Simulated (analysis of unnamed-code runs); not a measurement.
# A hopping polaron: hole on F in CsCaF₃

In CsCaF₃ (Pm3̄m) one electron was removed, and the hole traps itself on an F atom with the lattice distorted round it. The picture follows the energy (PBEsol+U, 80 atoms) while all atoms move in a straight line from the structure with the hole on one atom to that with it on another, 3.2 Å away, keeping the lowest state found at each point.

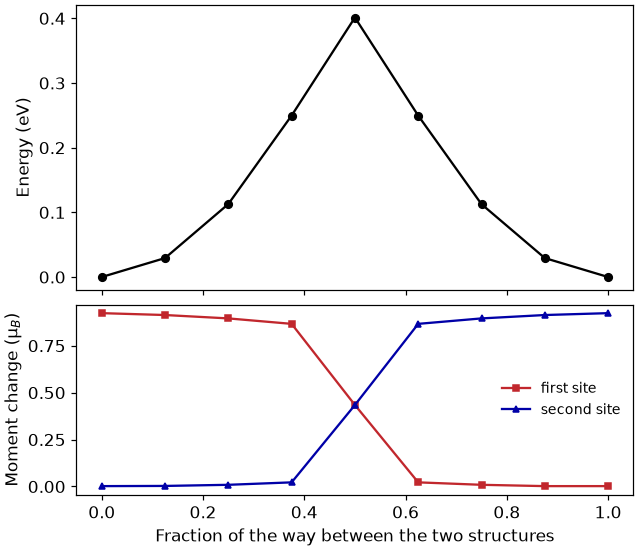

The energy rises to 0.40 eV halfway, and both ends are alike. At the start the hole sits on the first F atom, whose moment differs from that in the host by 0.92 μB; at the end it sits on the second. At the top both atoms share it (0.43 and 0.43 μB). The straight line between the structures isn't the lowest path, and only a few of its points were run, so this is a rough figure for the barrier. Both the trapping and the barrier depend on the U that was chosen. A hole shared by two neighbouring anions wasn't compared.

Values given without a source come from calculations.

Wall times in the study that this comes from, which may hold more runs than are used here (CsCaF3, 80 atoms, k-mesh 1×1×1, cutoff 420 eV), all on 8 threads of Arm Neoverse V1, shared host:

| run | level | charge | runs | wall time |
| --- | --- | --- | --- | --- |
| relaxation of atoms | PBEsol+U | 0 | 1 | 43 s |
| relaxation of atoms | PBEsol+U, spin-polarised | +1 | 2 | 3.1 to 9.2 min each |
| SCF, from a saved state | PBEsol+U, spin-polarised | +1 | 10 | 95 s to 8 min each |
| SCF | PBEsol+U, spin-polarised | +1 | 1 | 81 s |

Each time is that of one step. Some steps read the files of earlier runs, which need not all be listed here.
